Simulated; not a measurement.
# Neighbours in ZrO₂, shell by shell

ZrO₂ in the tetragonal space group P4₂/nmc; a = 3.621 Å and c = 5.284 Å. Cell and atoms were relaxed with PBE.

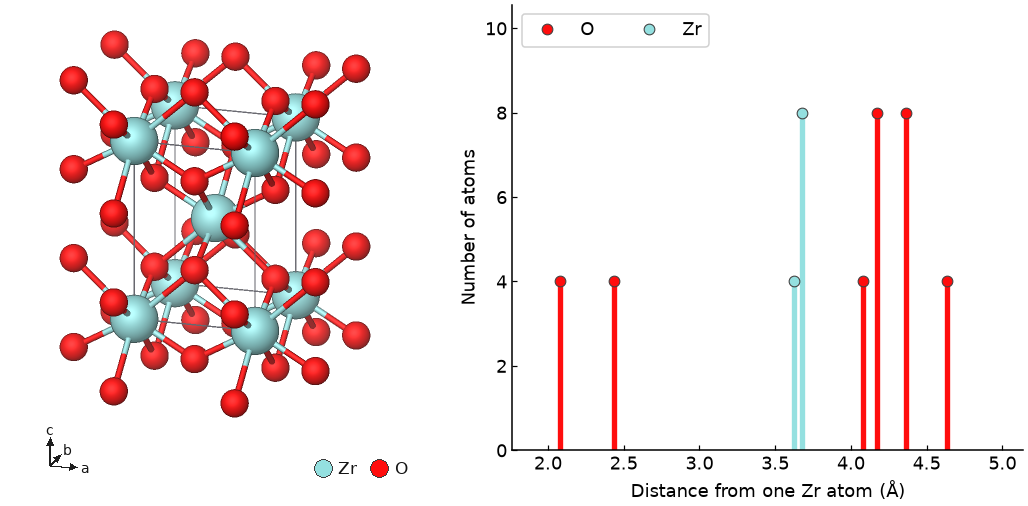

Counting outward from one Zr, the atoms come in shells: 4 O at 2.08 Å, 4 O at 2.43 Å, 4 Zr at 3.62 Å and 8 Zr at 3.68 Å. These are the distances at which a pair distribution function of the crystal peaks. The nearest other Zr atoms lie 3.62 Å away, 1.74 times as far as the first shell.

| distance (Å) | element | atoms |
| --- | --- | --- |
| 2.077 | O | 4 |
| 2.433 | O | 4 |
| 3.621 | Zr | 4 |
| 3.679 | Zr | 8 |
| 4.083 | O | 4 |
| 4.174 | O | 8 |
| 4.362 | O | 8 |
| 4.635 | O | 4 |

Pure ZrO₂ takes this form only at high temperature.

Run time: 4.5 s on 4 threads of Arm Neoverse V1, shared host (cell relaxation, PBE, ZrO2, 6 atoms, k-mesh 8×8×6, cutoff 420 eV).
